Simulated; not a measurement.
## Run report: LuTlSe2, phonon calculation

- system: LuTlSe2 (4 atoms in the cell)
- method: DFT, PBEsol, PAW with the program's default frozen-core files, scalar-relativistic; harmonic phonons by finite displacements, no spin polarisation

The structure derives from a Materials Project entry. It belongs to a series of runs on one base structure; here: zone-centre phonons by PAW under 15 GPa. Figures and captions count atoms from 1; the log counts them from 0 in places.

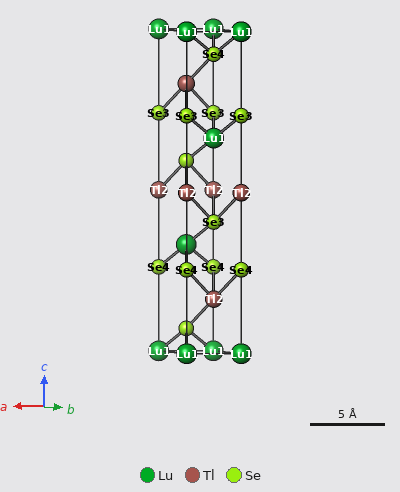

The structure (ball-and-stick view of the cell 3 times as large as that of the calculation, set on its symmetry axes, seen at an oblique angle; atoms are numbered from 1 in the order of the input). Near neighbours in the crystal (not all of them lie inside the picture): Lu has 6 Se at 2.67 Å; Tl has 6 Se at 2.97 Å; Se has 3 Lu at 2.67 Å and 3 Tl at 2.97 Å.

### Input file
```yaml
crystal:
  lattice:
    - [1.85386519061, 1.07032956684, 7.30716188397]
    - [-1.85386519061, 1.07032956684, 7.30716188397]
    - [0.0, -2.14065913368, 7.30716188397]
  atoms:
    - { symbol: Lu, position: [0.0, 0.0, 0.0] }
    - { symbol: Tl, position: [0.5, 0.5, 0.5] }
    - { symbol: Se, position: [0.739351613827, 0.739351613827, 0.739351613827] }
    - { symbol: Se, position: [0.260648386173, 0.260648386173, 0.260648386173] }
kpoints:
  mp_grid: { grid: [6, 6, 6] }
scf:
  occupations: { method: fixed }
hamiltonian:
  xc: pbesol
  pseudopotentials: { kind: paw }
phonons:
  supercell: [1, 1, 1]
```

Run on 1 thread of AMD EPYC (Zen 5), 176 GiB of memory available, shared host.

Launched with:
```bash
dft run input.yaml --threads 1 --pin off --max-ram 3072MiB --backend cpu --events-out ev --progress --plain --runs-dir out
```

### The program's output
```
Engine: dft, x86_64-unknown-linux-gnu
Pseudopotentials: kind: paw
Pseudopotential: Lu, paw, valence charge 25, recommended cutoff 420 eV (normal), Lu.paw
Pseudopotential: Tl, paw, valence charge 13, recommended cutoff 420 eV (normal), Tl.paw
Pseudopotential: Se, paw, valence charge 16, recommended cutoff 420 eV (normal), Se.paw
Functional definition: PBEsol
  exchange = pbesol_x
  correlation = pbesol_c
Crystal: 4 atoms, lattice volume = 86.995 Å³
Basis set: ecut = 420 eV, 1711 PW (Γ), exchange–correlation on 108×108×108 points (8 copies of the dense FFT grid, shifted against one another)
Bands: 42, of which v1, the nominal top of the filled ones, is band 35 counted from 1 (34 counted from 0)
Symmetry: 12 space group operations
k-points: 32 of 216
Non-local potential: Lu, projectors of the file, l = 0: 3, l = 1: 2, l = 2: 2, l = 3: 3
Non-local potential: Tl, projectors of the file, l = 0: 2, l = 1: 2, l = 2: 2, l = 3: 1
Non-local potential: Se, projectors of the file, l = 0: 2, l = 1: 2, l = 2: 3, l = 3: 1
PAW form: soft (Blöchl's): semilocal exchange-correlation on the pseudo side does not see the compensation charge
PAW frozen core: Lu, regenerated for the run's functional, and the local potential with it (the file was generated under x = pbe(κ = 0.804, μ = 0.2195149727645171), c = pbe(β = 0.06672455060314922))
PAW frozen core: Tl, regenerated for the run's functional, and the local potential with it (the file was generated under x = pbe(κ = 0.804, μ = 0.2195149727645171), c = pbe(β = 0.06672455060314922))
PAW frozen core: Se, regenerated for the run's functional, and the local potential with it (the file was generated under x = pbe(κ = 0.804, μ = 0.2195149727645171), c = pbe(β = 0.06672455060314922))
PAW one-centre angular grid: Lu, 590 points (default); XC on 64 Gauss nodes
PAW one-centre angular grid: Tl, 590 points (default); XC on 64 Gauss nodes
PAW one-centre angular grid: Se, 590 points (default); XC on 64 Gauss nodes
Initial density: superposition of atomic densities (neutral atoms: chi_scale 0, normalization atom), corrected by the library's trained network
Initial wavefunctions: pseudopotential atomic-orbital guess
Functional: x = pbesol(κ = 0.804, μ = 0.12345679012345678), c = pbesol(β = 0.046)
SCF iter   1: F=—  HF=-36760.008545 eV  |F-HF|=—  |Δ(HF+E_count)|=         —  Δρ=3.17e-3  dr2=1.14e-2  ethr=1.77e-3  ⟨swp⟩=5.0  Hψ=4866  notcnv=0  defer=120
preconditioner: auto → Resta (q_TF=auto, 2.631 Å⁻¹)  ε∞=7.1  [insulator: Δε(μ)=0.078 eV  Ē_g=10.476 eV  n_scr=30 (ndim 8)  ℏωp=25.8 eV  f_vac=0.010  ε∞_Penn≈7.1]
SCF iter   2: F=—  HF=-36760.003922 eV  |F-HF|=—  |Δ(HF+E_count)|=   4.62e-3  Δρ=1.62e-3  dr2=2.50e-3  ethr=1.62e-5  ⟨swp⟩=2.9  Hψ=2856  notcnv=0  defer=158
SCF iter   3: F=—  HF=-36760.003764 eV  |F-HF|=—  |Δ(HF+E_count)|=   1.59e-4  Δρ=6.59e-4  dr2=3.13e-4  ethr=3.56e-6  ⟨swp⟩=2.9  Hψ=2132  notcnv=0  defer=158
SCF iter   4: F=—  HF=-36760.003600 eV  |F-HF|=—  |Δ(HF+E_count)|=   1.64e-4  Δρ=3.79e-4  dr2=9.47e-5  ethr=4.47e-7  ⟨swp⟩=3.0  Hψ=3212  notcnv=0  defer=156
SCF iter   5: F=—  HF=-36760.003579 eV  |F-HF|=—  |Δ(HF+E_count)|=   2.02e-5  Δρ=1.38e-4  dr2=1.54e-5  ethr=1.35e-7  ⟨swp⟩=2.9  Hψ=2717  notcnv=0  defer=119
SCF iter   6: F=—  HF=-36760.003581 eV  |F-HF|=—  |Δ(HF+E_count)|=   1.36e-6  Δρ=4.49e-5  dr2=1.34e-6  ethr=2.20e-8  ⟨swp⟩=2.0  Hψ=2321  notcnv=0  defer=91
SCF iter   7: F=—  HF=-36760.003574 eV  |F-HF|=—  |Δ(HF+E_count)|=   6.39e-6  Δρ=1.17e-5  dr2=1.28e-7  ethr=1.91e-9  ⟨swp⟩=2.9  Hψ=2534  notcnv=0  defer=59
SCF iter   8: F=—  HF=-36760.003574 eV  |F-HF|=—  |Δ(HF+E_count)|=   6.09e-8  Δρ=3.02e-6  dr2=8.93e-9  ethr=1.83e-10  ⟨swp⟩=2.1  Hψ=2249  notcnv=0  defer=59
SCF iter   9: F=—  HF=-36760.003574 eV  |F-HF|=—  |Δ(HF+E_count)|=   5.28e-9  Δρ=1.25e-6  dr2=1.05e-9  ethr=1.28e-11  ⟨swp⟩=3.0  Hψ=2672  notcnv=0  defer=59
SCF iter  10: F=—  HF=-36760.003574 eV  |F-HF|=—  |Δ(HF+E_count)|=   1.02e-9  Δρ=1.89e-7  dr2=2.92e-11  ethr=1.00e-12  ⟨swp⟩=13.0  Hψ=10592  notcnv=0
SCF iter  11: F=-36760.003574 eV  HF=-36760.003574 eV  |F-HF|=2.18e-11  |Δ(HF+E_count)|=    0.00e0  Δρ=6.74e-8  dr2=4.29e-12  ethr=1.00e-12  ⟨swp⟩=5.0  Hψ=5888  notcnv=0
SCF 1 converged in 11 iterations: F = -36760.003574 eV  dr2 = 4.29e-12
  greatest PAW one-centre occupation: 1.000 electrons in one spin orbital (limit 2), on the Se atom at site 3 (counted from 0), in its partial waves of l = 2
Symmetry: 2 space group operations
k-points: 68 of 216 (time reversal used)
Initial density: handed on by an earlier stage of this run
Initial wavefunctions: those handed on with the density
iter 1 solved again at ethr=1.20e-7 eV; its pass at ethr=3.10e-3 eV (dr2=8.42e-5 eV) is discarded
SCF iter   1: F=—  HF=-36760.003574 eV  |F-HF|=—  |Δ(HF+E_count)|=         —  Δρ=3.31e-4  dr2=9.41e-5  ethr=1.20e-7  ⟨swp⟩=3.0  Hψ=12533  notcnv=0  defer=322
preconditioner: auto → Resta (q_TF=auto, 2.631 Å⁻¹)  ε∞=7.0  [insulator: Δε(μ)=0.015 eV  Ē_g=10.502 eV  n_scr=30 (ndim 8)  ℏωp=25.8 eV  f_vac=0.010  ε∞_Penn≈7.0]
SCF iter   2: F=—  HF=-36760.003548 eV  |F-HF|=—  |Δ(HF+E_count)|=   2.58e-5  Δρ=1.14e-4  dr2=1.26e-5  ethr=1.20e-7  ⟨swp⟩=2.0  Hψ=4352  notcnv=0  defer=236
SCF iter   3: F=—  HF=-36760.003545 eV  |F-HF|=—  |Δ(HF+E_count)|=   3.14e-6  Δρ=5.89e-5  dr2=9.09e-7  ethr=1.80e-8  ⟨swp⟩=2.0  Hψ=5151  notcnv=0  defer=143
SCF iter   4: F=—  HF=-36760.003543 eV  |F-HF|=—  |Δ(HF+E_count)|=   1.61e-6  Δρ=8.91e-6  dr2=9.25e-8  ethr=1.30e-9  ⟨swp⟩=2.8  Hψ=5218  notcnv=0  defer=121
SCF iter   5: F=—  HF=-36760.003543 eV  |F-HF|=—  |Δ(HF+E_count)|=   8.36e-8  Δρ=5.01e-6  dr2=1.99e-8  ethr=1.32e-10  ⟨swp⟩=3.0  Hψ=5676  notcnv=0  defer=122
SCF iter   6: F=—  HF=-36760.003543 eV  |F-HF|=—  |Δ(HF+E_count)|=   1.08e-9  Δρ=1.07e-6  dr2=9.49e-10  ethr=2.84e-11  ⟨swp⟩=2.0  Hψ=4978  notcnv=0  defer=122
SCF iter   7: F=—  HF=-36760.003543 eV  |F-HF|=—  |Δ(HF+E_count)|=  1.02e-10  Δρ=7.28e-7  dr2=3.80e-10  ethr=1.36e-12  ⟨swp⟩=3.0  Hψ=6670  notcnv=0  defer=121
SCF iter   8: F=—  HF=-36760.003543 eV  |F-HF|=—  |Δ(HF+E_count)|=  2.91e-10  Δρ=3.60e-7  dr2=9.41e-11  ethr=1.00e-12  ⟨swp⟩=2.1  Hψ=4511  notcnv=0  defer=121
SCF iter   9: F=—  HF=-36760.003543 eV  |F-HF|=—  |Δ(HF+E_count)|=  5.82e-11  Δρ=9.02e-8  dr2=6.84e-12  ethr=1.00e-12  ⟨swp⟩=2.0  Hψ=3229  notcnv=0  defer=121
SCF iter  10: F=-36760.003543 eV  HF=-36760.003543 eV  |F-HF|=7.28e-12  |Δ(HF+E_count)|=    0.00e0  Δρ=1.35e-8  dr2=1.42e-13  ethr=1.00e-12  ⟨swp⟩=7.3  Hψ=17401  notcnv=0
SCF 2 converged in 10 iterations: F = -36760.003543 eV  dr2 = 1.42e-13
  greatest PAW one-centre occupation: 1.000 electrons in one spin orbital (limit 2), on the Se atom at site 2 (counted from 0), in its partial waves of l = 2
iter 1 solved again at ethr=1.39e-7 eV; its pass at ethr=3.10e-3 eV (dr2=9.73e-5 eV) is discarded
SCF iter   1: F=—  HF=-36760.003565 eV  |F-HF|=—  |Δ(HF+E_count)|=         —  Δρ=4.18e-5  dr2=1.57e-6  ethr=1.39e-7  ⟨swp⟩=3.0  Hψ=11062  notcnv=0  defer=261
SCF iter   2: F=—  HF=-36760.003562 eV  |F-HF|=—  |Δ(HF+E_count)|=   2.55e-6  Δρ=2.21e-5  dr2=4.89e-7  ethr=2.24e-9  ⟨swp⟩=2.3  Hψ=3717  notcnv=0  defer=186
SCF iter   3: F=—  HF=-36760.003562 eV  |F-HF|=—  |Δ(HF+E_count)|=   1.20e-7  Δρ=4.64e-6  dr2=2.82e-8  ethr=6.99e-10  ⟨swp⟩=2.0  Hψ=4150  notcnv=0  defer=186
SCF iter   4: F=—  HF=-36760.003562 eV  |F-HF|=—  |Δ(HF+E_count)|=   2.90e-9  Δρ=2.10e-6  dr2=4.84e-9  ethr=4.02e-11  ⟨swp⟩=2.6  Hψ=4612  notcnv=0  defer=186
SCF iter   5: F=—  HF=-36760.003562 eV  |F-HF|=—  |Δ(HF+E_count)|=  8.59e-10  Δρ=8.04e-7  dr2=5.17e-10  ethr=6.91e-12  ⟨swp⟩=2.7  Hψ=5646  notcnv=0  defer=186
SCF iter   6: F=—  HF=-36760.003562 eV  |F-HF|=—  |Δ(HF+E_count)|=  6.04e-10  Δρ=4.22e-7  dr2=1.27e-10  ethr=1.00e-12  ⟨swp⟩=3.0  Hψ=5822  notcnv=0  defer=186
SCF iter   7: F=—  HF=-36760.003562 eV  |F-HF|=—  |Δ(HF+E_count)|=  1.46e-11  Δρ=9.44e-8  dr2=8.30e-12  ethr=1.00e-12  ⟨swp⟩=2.0  Hψ=3306  notcnv=0  defer=186
SCF iter   8: F=-36760.003562 eV  HF=-36760.003562 eV  |F-HF|=7.28e-12  |Δ(HF+E_count)|=  7.28e-12  Δρ=2.79e-8  dr2=6.99e-13  ethr=1.00e-12  ⟨swp⟩=7.3  Hψ=17427  notcnv=0
SCF 3 converged in 8 iterations: F = -36760.003562 eV  dr2 = 6.99e-13
iter 1 solved again at ethr=3.45e-8 eV; its pass at ethr=3.10e-3 eV (dr2=2.42e-5 eV) is discarded
SCF iter   1: F=—  HF=-36760.003563 eV  |F-HF|=—  |Δ(HF+E_count)|=         —  Δρ=1.93e-4  dr2=2.03e-5  ethr=3.45e-8  ⟨swp⟩=3.0  Hψ=11442  notcnv=0  defer=128
preconditioner: auto → Resta (q_TF=auto, 2.631 Å⁻¹)  ε∞=7.0  [insulator: Δε(μ)=0.017 eV  Ē_g=10.502 eV  n_scr=30 (ndim 8)  ℏωp=25.8 eV  f_vac=0.010  ε∞_Penn≈7.0]
SCF iter   2: F=—  HF=-36760.003558 eV  |F-HF|=—  |Δ(HF+E_count)|=   5.50e-6  Δρ=9.62e-5  dr2=4.63e-6  ethr=2.90e-8  ⟨swp⟩=2.2  Hψ=3476  notcnv=0  defer=112
SCF iter   3: F=—  HF=-36760.003551 eV  |F-HF|=—  |Δ(HF+E_count)|=   6.22e-6  Δρ=1.83e-5  dr2=2.58e-7  ethr=6.62e-9  ⟨swp⟩=2.0  Hψ=5067  notcnv=0  defer=112
SCF iter   4: F=—  HF=-36760.003551 eV  |F-HF|=—  |Δ(HF+E_count)|=   1.66e-7  Δρ=1.12e-5  dr2=1.18e-7  ethr=3.69e-10  ⟨swp⟩=3.0  Hψ=7134  notcnv=0  defer=112
SCF iter   5: F=—  HF=-36760.003551 eV  |F-HF|=—  |Δ(HF+E_count)|=   6.93e-9  Δρ=3.84e-6  dr2=1.43e-8  ethr=1.69e-10  ⟨swp⟩=2.0  Hψ=4398  notcnv=0  defer=112
SCF iter   6: F=—  HF=-36760.003551 eV  |F-HF|=—  |Δ(HF+E_count)|=   1.57e-9  Δρ=1.37e-6  dr2=1.50e-9  ethr=2.04e-11  ⟨swp⟩=2.0  Hψ=5124  notcnv=0  defer=112
SCF iter   7: F=—  HF=-36760.003551 eV  |F-HF|=—  |Δ(HF+E_count)|=  4.00e-10  Δρ=3.41e-7  dr2=1.36e-10  ethr=2.14e-12  ⟨swp⟩=2.9  Hψ=5508  notcnv=0  defer=112
SCF iter   8: F=—  HF=-36760.003551 eV  |F-HF|=—  |Δ(HF+E_count)|=  4.37e-11  Δρ=9.48e-8  dr2=9.12e-12  ethr=1.00e-12  ⟨swp⟩=2.5  Hψ=5189  notcnv=0  defer=112
SCF iter   9: F=-36760.003551 eV  HF=-36760.003551 eV  |F-HF|=0.00e0  |Δ(HF+E_count)|=    0.00e0  Δρ=3.69e-8  dr2=1.56e-12  ethr=1.00e-12  ⟨swp⟩=7.2  Hψ=17330  notcnv=0
SCF 4 converged in 9 iterations: F = -36760.003551 eV  dr2 = 1.56e-12
iter 1 solved again at ethr=1.00e-12 eV; its pass at ethr=3.10e-3 eV (dr2=5.85e-10 eV) is discarded
SCF iter   1: F=—  HF=-36760.003550 eV  |F-HF|=—  |Δ(HF+E_count)|=         —  Δρ=1.78e-6  dr2=6.83e-10  ethr=1.00e-12  ⟨swp⟩=3.5  Hψ=13356  notcnv=0  defer=112
preconditioner: auto → Resta (q_TF=auto, 2.631 Å⁻¹)  ε∞=7.0  [insulator: Δε(μ)=0.012 eV  Ē_g=10.501 eV  n_scr=30 (ndim 8)  ℏωp=25.8 eV  f_vac=0.010  ε∞_Penn≈7.0]
SCF iter   2: F=—  HF=-36760.003552 eV  |F-HF|=—  |Δ(HF+E_count)|=   1.75e-6  Δρ=9.71e-7  dr2=2.36e-10  ethr=1.00e-12  ⟨swp⟩=2.0  Hψ=4308  notcnv=0  defer=112
SCF iter   3: F=—  HF=-36760.003552 eV  |F-HF|=—  |Δ(HF+E_count)|=  2.18e-11  Δρ=2.91e-7  dr2=5.03e-11  ethr=1.00e-12  ⟨swp⟩=2.5  Hψ=5403  notcnv=0  defer=112
SCF iter   4: F=-36760.003552 eV  HF=-36760.003552 eV  |F-HF|=7.28e-12  |Δ(HF+E_count)|=  8.73e-11  Δρ=6.25e-8  dr2=1.98e-12  ethr=1.00e-12  ⟨swp⟩=7.0  Hψ=20058  notcnv=0
SCF 5 converged in 4 iterations: F = -36760.003552 eV  dr2 = 1.98e-12
SCF converged after 11 iterations
Free energy (F): -36760.003574 eV
Harris-Foulkes:  -36760.003574 eV  (|F-HF|=2.18e-11)
Internal energy: -36760.003574 eV  (E = F + TS)
E sigma→0 (E₀):  -36760.003574 eV
Fermi energy:    14.348801 eV
--- Per-component energies (eV) ---
  E_band       = -563.660529
  E_kinetic    = 1005.712145
  E_local      = -12965.802033  (includes V_loc(G=0)·N_el)
  E_nonlocal   = -285.724835
  E_hartree    = 5886.951883
  E_xc         = -660.999446
  E_vxc        = -607.595235  (∫ρ·V_xc dr)
  E_paw        = -21005.724819  (= ΣΔE_a)
  E_vpaw       = 515.846802  (= ΣTr[D̂ρ^β])
  E_aug_tail   = -0.001123  (compensation charges beyond the density's cutoff)
  E_ewald      = -8737.662679
  E_core_change = 3.247334  (= ΣΔE_core)
  E_smearing   = -0.000000  (= −TS)
  E_closure    = -0.000000  (closes the sum)
  Σ components = -36760.003574   (vs F -36760.003574, Δ=0.00e0)
--- Forces (eV/Å), atoms counted from 1 ---
  atom   1  Lu    -0.00000000     0.00000000    -0.00000000
  atom   2  Tl     0.00000000     0.00000000     0.00000000
  atom   3  Se    -0.00000000    -0.00000000     0.00017941
  atom   4  Se     0.00000000     0.00000000    -0.00017941
  max |Σ_I F_I| component: 5.42e-20 eV/Å
--- Band table (eV; the first three rows and the last of 32) ---
  k-point 0: bands = ["-42.4466", "-34.1077", "-34.1075", "-34.1056", "-34.1056", "-34.1055", "-34.1055", "-34.0760", "-34.0760", "-34.0759", "-34.0759", "-13.3192", "-13.1446", "-13.1446", "-1.0735", "0.1483", "2.0853", "2.0853", "2.0946", "2.2852", "2.2852", "5.2343", "8.5825", "8.6789", "8.6789", "8.7438", "8.7767", "8.7767", "8.8038", "10.8168", "10.8602", "10.8602", "11.0711", "12.5872", "12.5872", "15.8579", "15.8579", "15.9316", "17.0111", "18.6542", "18.6542", "19.4876"]
  k-point 1: bands = ["-42.4445", "-34.1076", "-34.1074", "-34.1057", "-34.1057", "-34.1054", "-34.1053", "-34.0759", "-34.0759", "-34.0757", "-34.0757", "-13.3012", "-13.2150", "-13.1593", "-0.7683", "0.1259", "2.0718", "2.1533", "2.1731", "2.2739", "2.3099", "5.6246", "8.5961", "8.6508", "8.6909", "8.7509", "8.7674", "8.7736", "8.7815", "9.5474", "10.3284", "10.8566", "11.5366", "12.1427", "12.1939", "15.2803", "16.2517", "16.5386", "17.3015", "17.6815", "17.9773", "19.7785"]
  k-point 2: bands = ["-42.4403", "-34.1073", "-34.1072", "-34.1058", "-34.1058", "-34.1054", "-34.1051", "-34.0759", "-34.0758", "-34.0752", "-34.0752", "-13.3532", "-13.2634", "-13.1884", "-0.1239", "0.1580", "2.0265", "2.2183", "2.2533", "2.3282", "2.4309", "6.4411", "8.2290", "8.7046", "8.7104", "8.7512", "8.7623", "8.7734", "8.7750", "8.9148", "9.1309", "10.4197", "10.5715", "11.8147", "12.4034", "14.4818", "15.8623", "16.7869", "17.3428", "17.8040", "18.0704", "18.9113"]
  k-point 31: bands = ["-42.4466", "-34.1077", "-34.1076", "-34.1055", "-34.1055", "-34.1055", "-34.1055", "-34.0760", "-34.0760", "-34.0759", "-34.0759", "-13.3194", "-13.1446", "-13.1446", "-0.7827", "-0.2932", "2.0858", "2.0858", "2.0951", "2.2855", "2.2855", "6.2289", "7.8771", "8.6819", "8.6819", "8.7357", "8.7769", "8.7769", "8.8038", "8.8052", "10.7598", "10.7598", "12.7954", "12.7954", "14.3488", "15.6577", "15.8274", "15.8274", "16.4744", "17.8086", "17.8086", "18.0043"]
--- Phonons: 4 displaced members + reference (amplitude 0.0025 Å, Σ member SCF iterations 31) ---
  symmetry images taken by strict's conditions (phonons.symmetry_images: auto; settled by no image being taken that strict refuses)
  ASR residual: 2.807e-4 → 0.000e0 eV/Å²; symmetrization residual: 1.445e-4 eV/Å²
  largest component of a force at the reference: 1.8e-4 eV/Å
  ASR residual per site (eV/Å²): 2.81e-4 5.90e-5 2.58e-4 2.58e-4
  Γ frequencies (cm⁻¹): 0.00 0.00 0.00 68.96 68.96 119.42 160.96 160.96 161.24 161.24 204.59 207.78
  density of states and harmonic sums: on the 19×19×19 q-mesh, interpolated from the force constants of a 1×1×1 supercell (no non-analytic term)
  largest difference from the sums on the solved wave vectors: F 6.18e-1 eV, S 8.77e-4 and C_V 2.58e-4 eV/K
  zero-point energy: 0.092211 eV/cell   skipped modes (ω ≤ 0): 3   left out of the sums: 3.64e-5 of the cell's modes: C_V's classical limit lies that fraction below 3 k_B per atom; for a crystal, a wire or a layer, F and S can be off by more, and a phonons.interpolated_qmesh denser along its periods is the remedy for the sampling
```

### Key numbers

- outcome: converged
- space group (tolerance 0.01 Å): R-3m (166)
- electrons treated: 70
- free energy: −36760.0036 eV
- Fermi energy: 14.349 eV
- largest force (length of the vector): under 0.001 eV/Å
- wall time: 47 s
- peak memory: 0.61 GiB

### Remarks

Warnings of the run: filled and empty bands overlap. Spin–orbit coupling is left out, which matters for Tl.
